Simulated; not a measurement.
# Counting the atoms in a cell of EuPd₂Si₂

EuPd₂Si₂ (space group I4/mmm, No. 139); a = 4.126 Å and c = 9.869 Å. This is the relaxed structure, by LDA.

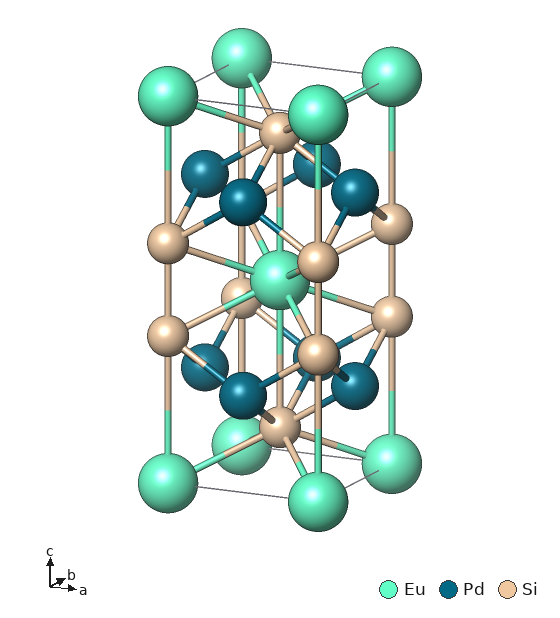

An atom on a face belongs half to this cell, one on an edge a quarter and one at a corner an eighth, since the neighbouring cells share it. That gives:

| element | place | drawn | share of each | atoms |
| --- | --- | --- | --- | --- |
| Eu | at a corner | 8 | 1/8 | 1 |
| Eu | inside | 1 | 1 | 1 |
| Pd | on a face | 8 | 1/2 | 4 |
| Si | on an edge | 8 | 1/4 | 2 |
| Si | inside | 2 | 1 | 2 |

So the cell holds 2 Eu, 4 Pd and 4 Si, which is two formula units of EuPd₂Si₂.

Its volume is 168.01 Å³ and the atoms in it weigh 841.95 u, so the density is 841.95 × 1.6605 / 168.01 = 8.32 g/cm³.

Run time: 46 s on 8 threads of Arm Neoverse V2, shared host (cell relaxation, LDA, spin-polarised, EuSi2Pd2, 5 atoms, k-mesh 10×10×10, cutoff 420 eV).
